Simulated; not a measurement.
# Angle-resolved view of trilayer T-SnS2, part 3 of 3

Wanted: the bands by layer, the work function or ionisation potential, and valence spectra of trilayer T-SnS2.

DFT, PBEsol, plane-wave PAW, default files, scalar-relativistic (the session's first sound run).

So far, gap on the k-mesh (eV): step 2 (relaxation) 1.36; step 3 (bands by layer) 1.30.

## Step 4: With spin–orbit coupling

This step: DFT, PBEsol, plane-wave PAW, default files, with spin-orbit coupling.

Spin–orbit coupling splits and shifts levels of heavy atoms, so the bands are solved again with spinors.

The input, input.yaml:

```yaml
crystal:
  lattice:
    - [3.6389999998, 0.0, 0.0]
    - [-1.8194999999, 3.1514664442, 0.0]
    - [0.0, 0.0, 29.67]
  atoms:
    - { symbol: S, position: [0.3333333333, 0.6666666667, 0.7367911887] }
    - { symbol: Sn, position: [0.0, 0.0, 0.6872045169] }
    - { symbol: S, position: [0.6666666667, 0.3333333333, 0.6376525056] }
    - { symbol: S, position: [0.3333333333, 0.6666666667, 0.5494907503] }
    - { symbol: Sn, position: [0.0, 0.0, 0.5] }
    - { symbol: S, position: [0.6666666667, 0.3333333333, 0.4505092497] }
    - { symbol: S, position: [0.3333333333, 0.6666666667, 0.3623474944] }
    - { symbol: Sn, position: [0.0, 0.0, 0.3127954831] }
    - { symbol: S, position: [0.6666666667, 0.3333333333, 0.2632088113] }
kpoints:
  mp_grid: { grid: [12, 12, 1] }
  band_path:
    path:
      - [0.3333333333333, 0.3333333333333, 0.0]
      - [0.0, 0.0, 0.0]
      - [0.5, 0.0, 0.0]
      - [0.3333333333333, 0.3333333333333, 0.0]
    npoints: 20
scf:
  occupations: { method: fermi_dirac, width: 0.02 }
  n_extra_bands: 24
hamiltonian:
  xc: pbesol
  pseudopotentials: { kind: paw_fr }
output:
  forces: true
  write_potential: true
  volumetric_format: []
  fatbands: true
magnetization:
  noncollinear: true
  spin_orbit: true
```

Launch:

```sh
> dft run input.yaml --threads 4 --pin off --max-ram 10240MiB --backend cpu --events-out ev --progress --plain --runs-dir out
```

Numbers of over 12 decimals in the logs are rounded to 6 here.

Output:

```text
[...]
non-collinear run that drives no moment, with spin-orbit: no starting moment large enough to seed its density (crystal.atoms[].spin), no starting occupations that ask for one, no magnetisation constraint and no magnetic field, so the semilocal B_xc is pinned to zero
Crystal: 9 atoms, lattice volume = 340.261 Å³
Basis set: ecut = 420 eV, 6543 PW (Γ), exchange–correlation on 50×50×400 points (8 copies of the dense FFT grid, shifted against one another)
Bands: 102, of which v1, the nominal top of the filled ones, is band 78 counted from 1 (77 counted from 0)
Symmetry: 12 space group operations + 12 with time reversal
[...]
k-points: 19 of 144
Projection manifold: j_resolved (fully-relativistic pseudo-atomic orbitals)
[...]
SCF iter   1: F=—  HF=-23170.040705 eV  |F-HF|=—  |Δ(HF+E_count)|=         —  Δρ=3.05e-2  dr2=4.37e0  dr2_m=0.00e0 (ungated)  ethr=3.10e-3  |M|=0.00e0 ∫|m|=0.00e0 μB  |m|>n=0.0e0 m-floor=0.0e0 τ_xc=0.0e0  β_m=0.30  ⟨swp⟩=8.3  Hψ=5234  notcnv=0  defer=84
[...]
spin=Noncollinear: Resta preconditioning applied to the charge; magnetization (m_x, m_y, m_z) channels mix plain (no charge-response kernel on spin).
SCF iter   2: F=—  HF=-23169.022572 eV  |F-HF|=—  |Δ(HF+E_count)|=    1.02e0  Δρ=1.93e-2  dr2=1.27e0  dr2_m=0.00e0 (ungated)  ethr=3.10e-3  |M|=0.00e0 ∫|m|=0.00e0 μB  |m|>n=0.0e0 m-floor=0.0e0 τ_xc=0.0e0  β_m=0.47  ⟨swp⟩=3.0  Hψ=1581  notcnv=0  defer=342
[...]
SCF iter  10: F=-23168.697437 eV  HF=-23168.697437 eV  |F-HF|=2.87e-9  |Δ(HF+E_count)|=  7.28e-10  Δρ=1.10e-6  dr2=5.63e-9  dr2_m=0.00e0 (ungated)  ethr=1.28e-10  |M|=0.00e0 ∫|m|=0.00e0 μB  |m|>n=0.0e0 m-floor=0.0e0 τ_xc=0.0e0  ⟨swp⟩=21.2  Hψ=9072  notcnv=0
SCF 1 converged in 10 iterations: F = -23168.697437 eV  dr2 = 5.63e-9
[...]
SCF converged after 10 iterations
Magnetization: |M| = 0.0000 μB,  M = (+0.0000, +0.0000, +0.0000) μB
Absolute magnetization: 0.0000 μB (∫|m|)
  site 0: m = (+0.0000, +0.0000, +0.0000) μB, |m| = 0.0000 μB  (R = 1.06 Å)
  site 1: m = (+0.0000, +0.0000, +0.0000) μB, |m| = 0.0000 μB  (R = 1.06 Å)
  site 2: m = (+0.0000, +0.0000, +0.0000) μB, |m| = 0.0000 μB  (R = 1.06 Å)
  site 3: m = (+0.0000, +0.0000, +0.0000) μB, |m| = 0.0000 μB  (R = 1.06 Å)
  site 4: m = (+0.0000, +0.0000, +0.0000) μB, |m| = 0.0000 μB  (R = 1.06 Å)
  site 5: m = (+0.0000, +0.0000, +0.0000) μB, |m| = 0.0000 μB  (R = 1.06 Å)
  site 6: m = (+0.0000, +0.0000, +0.0000) μB, |m| = 0.0000 μB  (R = 1.06 Å)
  site 7: m = (+0.0000, +0.0000, +0.0000) μB, |m| = 0.0000 μB  (R = 1.06 Å)
  site 8: m = (+0.0000, +0.0000, +0.0000) μB, |m| = 0.0000 μB  (R = 1.06 Å)
Free energy (F): -23168.697437 eV
[...]
Internal energy: -23168.697437 eV  (E = F + TS)
E sigma→0 (E₀):  -23168.697437 eV
Fermi energy:    1.983842 eV
[...]
--- Forces (eV/Å), atoms counted from 1 ---
  atom   1  S      0.00000000     0.00000000     0.06518521
  atom   2  Sn     0.00000000    -0.00000000     0.07678437
  atom   3  S      0.00000000    -0.00000000     0.02413124
  atom   4  S     -0.00000000     0.00000000     0.00095459
  atom   5  Sn    -0.00000000     0.00000000     0.00000000
  atom   6  S     -0.00000000    -0.00000000    -0.00095459
  atom   7  S      0.00000000     0.00000000    -0.02413124
  atom   8  Sn    -0.00000000     0.00000000    -0.07678437
  atom   9  S      0.00000000    -0.00000000    -0.06518521
  max |Σ_I F_I| component: 1.91e-17 eV/Å
--- Band table (eV; the first three rows and the last of 19) ---
  k-point 0: bands = [... 74 lower, 1.0302, 1.0302, 1.1229, 1.1229, 3.2453, 3.2453, 3.7806, 3.7806, ... 20 higher]
  k-point 1: bands = [... 74 lower, 1.0894, 1.0894, 1.2396, 1.2396, 3.6870, 3.6870, 3.9952, 3.9952, ... 20 higher]
  k-point 2: bands = [... 74 lower, 1.1383, 1.1383, 1.2687, 1.2687, 3.8180, 3.8180, 4.0506, 4.0506, ... 20 higher]
  k-point 18: bands = [... 74 lower, 0.8954, 0.8954, 0.9094, 0.9094, 3.1354, 3.1354, 3.7028, 3.7028, ... 20 higher]
```

It took 4.5 min on 4 threads of Arm Neoverse V2, shared host; peak memory 3.1 GiB.

Numbers from this step:

| Quantity | Value |
| --- | --- |
| free energy | -23168.6974 eV |
| Fermi energy | 1.984 eV |
| gap on the k-mesh | 1.303 eV |
| gap on the path | 1.284 eV |
| least direct gap on the path | 1.656 eV |
| valence top on path | 0.009 eV |
| ionisation potential, upper face | 6.484 eV |
| upper vacuum level less the lowest empty level (Kohn–Sham affinity) | 5.181 eV |
| ionisation potential, lower face | 6.484 eV |

Electronic bands along the path, in eV, zero at the valence-band maximum; v1 is the highest filled band, c1 the lowest empty one:

```csv
point,v4,v3,v2,v1,c1,c2,c3,c4
K,-0.43,-0.43,-0.42,-0.42,1.81,1.81,2.38,2.38
Γ,-0.30,-0.30,-0.20,-0.20,1.92,1.92,2.45,2.45
M,-0.57,-0.57,-0.37,-0.37,1.30,1.30,1.34,1.34
K,-0.43,-0.43,-0.42,-0.42,1.81,1.81,2.38,2.38
```

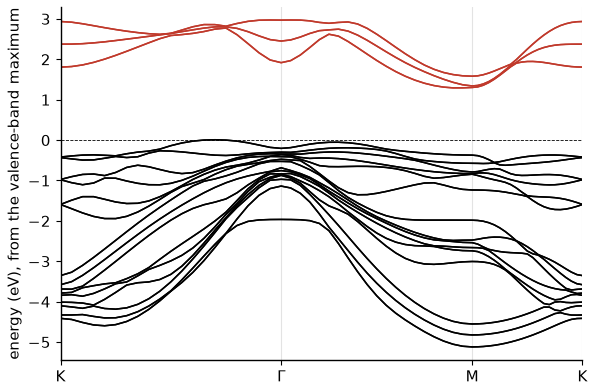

Electronic bands along the path; lines of filled and empty bands in two colours.

The two runs compared:

```csv
quantity,this run,base run,difference
"ionisation potential, upper face (eV)",6.4839,6.4875,-0.00360
upper vacuum level less the lowest empty level (Kohn–Sham affinity) (eV),5.1808,5.1867,-0.00590
gap on the k-mesh (eV),1.3031,1.3008,0.00225
```

On this path the gap is indirect, 1.28 eV, with the valence top between K and Γ and the conduction bottom between Γ and M. The least direct gap is 1.66 eV.

## Step 5: Other settings

This step: DFT, PBEsol, plane-wave PAW, default files, scalar-relativistic; changed: scf.lower_state_search = "light", basis.ecutrho_ratio = 6.

Some settings are changed to see whether the read-outs move.

Edit input.yaml of step 4 so:

```diff
@@ -17,15 +17,9 @@
   mp_grid: { grid: [12, 12, 1] }
-  band_path:
-    path:
-      - [0.3333333333333, 0.3333333333333, 0.0]
-      - [0.0, 0.0, 0.0]
-      - [0.5, 0.0, 0.0]
-      - [0.3333333333333, 0.3333333333333, 0.0]
-    npoints: 20
 scf:
   occupations: { method: fermi_dirac, width: 0.02 }
-  n_extra_bands: 24
+  n_extra_bands: 12
+  lower_state_search: light
 hamiltonian:
   xc: pbesol
-  pseudopotentials: { kind: paw_fr }
+  pseudopotentials: { kind: paw }
 output:
@@ -34,5 +28,8 @@
   volumetric_format: []
-  fatbands: true
-magnetization:
-  noncollinear: true
-  spin_orbit: true
+  dos:
+    projected: true
+    de: 0.05
+    e_range: [-30, 12]
+    method: { smearing: { sigma: 0.12, scheme: gaussian } }
+basis:
+  ecutrho_ratio: 6
```

Output:

```text
[...]
Crystal: 9 atoms, lattice volume = 340.261 Å³
Basis set: ecut = 420 eV, 6543 PW (Γ), exchange–correlation on 60×60×486 points (8 copies of the dense FFT grid, shifted against one another)
Bands: 51, of which v1, the nominal top of the filled ones, is band 39 counted from 1 (38 counted from 0)
Symmetry: 12 space group operations
[...]
k-points: 19 of 144
[...]
SCF iter   1: F=—  HF=-23162.428819 eV  |F-HF|=—  |Δ(HF+E_count)|=         —  Δρ=3.82e-3  dr2=8.13e-2  ethr=1.77e-3  ⟨swp⟩=10.6  Hψ=5310  notcnv=0  defer=14
[...]
SCF iter   9: F=-23162.402656 eV  HF=-23162.402656 eV  |F-HF|=1.44e-8  |Δ(HF+E_count)|=   1.69e-8  Δρ=1.43e-6  dr2=1.71e-8  ethr=1.28e-10  ⟨swp⟩=9.6  Hψ=6390  notcnv=0
SCF 1 converged in 9 iterations: F = -23162.402656 eV  dr2 = 1.71e-8
[...]
SCF converged after 9 iterations
Free energy (F): -23162.402656 eV
[...]
Internal energy: -23162.402656 eV  (E = F + TS)
E sigma→0 (E₀):  -23162.402656 eV
Fermi energy:    1.981068 eV
[...]
--- Forces (eV/Å), atoms counted from 1 ---
  atom   1  S      0.00000000     0.00000000     0.06937419
  atom   2  Sn     0.00000000    -0.00000000     0.07688876
  atom   3  S     -0.00000000    -0.00000000     0.02023250
  atom   4  S      0.00000000     0.00000000     0.00482909
  atom   5  Sn     0.00000000     0.00000000     0.00000000
  atom   6  S      0.00000000    -0.00000000    -0.00482909
  atom   7  S      0.00000000     0.00000000    -0.02023250
  atom   8  Sn    -0.00000000     0.00000000    -0.07688876
  atom   9  S      0.00000000    -0.00000000    -0.06937419
  max |Σ_I F_I| component: 3.64e-17 eV/Å
--- Band table (eV; the first three rows and the last of 19) ---
  k-point 0: bands = [... 35 lower, 0.9434, 1.0068, 1.0068, 1.1149, 3.2411, 3.7775, 4.2959, 4.7259, ... 8 higher]
  k-point 1: bands = [... 35 lower, 0.8784, 1.0117, 1.0893, 1.2348, 3.6832, 3.9924, 4.2687, 5.1299, ... 8 higher]
  k-point 2: bands = [... 35 lower, 0.8553, 1.0275, 1.1424, 1.2638, 3.8188, 4.0505, 4.2537, 5.6048, ... 8 higher]
  k-point 18: bands = [... 35 lower, 0.3510, 0.3510, 0.9029, 0.9029, 3.1326, 3.7002, 4.2610, 6.6274, ... 8 higher]
```

Wall time 6.9 s (4 threads); peak memory 0.98 GiB.

This step gave:

```yaml
free_energy: -23162.4027 eV
fermi_energy: 1.981 eV
gap_on_the_k_mesh: 1.301 eV
ionisation_potential_upper_face: 6.487 eV
upper_vacuum_level_less_the_lowest_empty_level_kohn_sham_affinity: 5.187 eV
ionisation_potential_lower_face: 6.487 eV
```

The DOS has structure finer than the step of the table below, so its rows give means over 2.5 eV, whole bins alone (the curve runs from -22.9 to 4.88 eV). Peaks (eV: height): total -20.92: 113, -11.32: 13.8; S 3p -2.72: 5.83, -1.32: 7.80, -0.42: 12.0, 2.38: 2.96; S 3s -11.32: 11.9; Sn 5p -12.02: 1.46, -4.42: 1.51, -2.72: 1.70, 3.88: 0.550; Sn 5s -7.02: 2.60, -6.52: 1.40, 1.98: 1.55, 2.38: 1.85.

Table of DOS by E, zero at the valence-band maximum; means over each step; values in states/eV/cell:

```csv
E (eV),total,S 3p,S 3s,Sn 5p,Sn 5s,Sn 4d
-20.0,11.9,0.0361,0.0271,0.00462,6.6e-4,11.9
-17.5,0,0,0,0,0,0
-15.0,0.143,0.00609,0.0829,0.00817,0.0450,0
-12.5,4.21,0.103,3.07,0.709,0.300,0.0249
-10.0,0.444,0.00517,0.384,0.0382,0.00986,0.00572
-7.5,1.47,0.557,0.160,0.00646,0.736,0.00203
-5.0,2.80,1.57,0.335,0.551,0.310,0.00394
-2.5,5.77,4.45,0.185,0.996,0.0525,0.0118
0.0,4.38,4.13,0.0416,0.108,0.0244,0.0196
2.5,2.41,1.31,0.0421,0.0997,0.831,0.00125
```

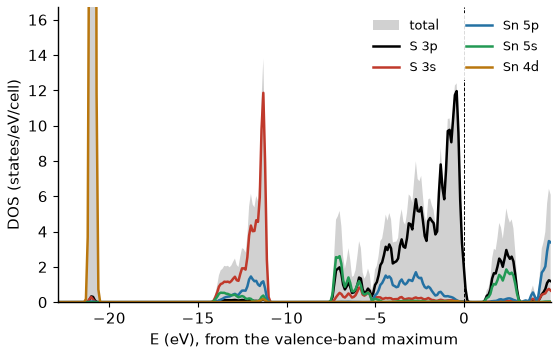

DOS, plotted against E. The peaks of deep states run off the scale.

The two runs compared:

```csv
quantity,this run,base run,difference
gap on the k-mesh (eV),1.3008,1.3008,8.2e-6
```

The ionisation potential, upper vacuum level less the lowest empty level (Kohn–Sham affinity) and gap on the k-mesh move by 0.00 eV at most against the base run, and the converged energy is the same to the last digits.

## Step 6: Summary of results

```json
{"ionisation potential": "6.49 eV", "electron affinity (Kohn–Sham)": "5.19 eV"}
```

In words: The valence top of trilayer T-SnS2 lies 6.49 eV below the vacuum and the lowest empty level 5.19 eV without spin–orbit coupling (6.48 and 5.18 eV with it). The gap on the path is indirect, from a point between K and Γ to a point between Γ and M; with spin–orbit coupling it is indirect, from a point between K and Γ to a point between Γ and M, 1.28 eV. At 21.2 eV the valence spectrum has its highest listed peaks within 9.85 eV at 0.5 eV (S 3p), 1.9 eV (S 3p), 2.6 eV (S 3p) and 4.3 eV (S 3p). At 1486.7 eV the valence spectrum has its highest listed peaks within 13 eV at 0.5 eV (S 3p), 2.6 eV (S 3p), 7.0 eV (Sn 5s) and 11.4 eV (S 3s), and the deeper Sn 4d line at 20.9 eV is higher still (without the spin–orbit splitting that a measurement shows). The shell named is the one with most of the intensity, cross sections included, not always the one with most states there. In the main run, from 1486.7 eV towards hard X-rays the S 3s share grows by 10 points, as its cross section falls more slowly with photon energy than those of the shells it gains on. With spin-orbit coupling on, the ionisation potential stays within 0.02 eV. The in-plane lattice is the parent's, not this functional's own, and band edges are sensitive to such strain. Semilocal functionals put filled localised shells such as Sn 4d too near the top of the filled states. The affinity uses the Kohn–Sham gap, which is too small, so the true affinity is lower and the true ionisation potential usually higher.

[Logs are printed without paths, hosts, clocks, repeated set-up lines and the standing remarks that a program may print on its own settings, such as how far it seeks lower states.]

[Hosts, paths, dates, database ids (printed as entryN), source tags and the programs' standing remarks are cut or masked in the printed files.]

[Maps of the electrostatic potential energy from the program leave out the sawtooth potential of an applied field or a dipole correction, so their vacuum need not be flat; work functions include it.]
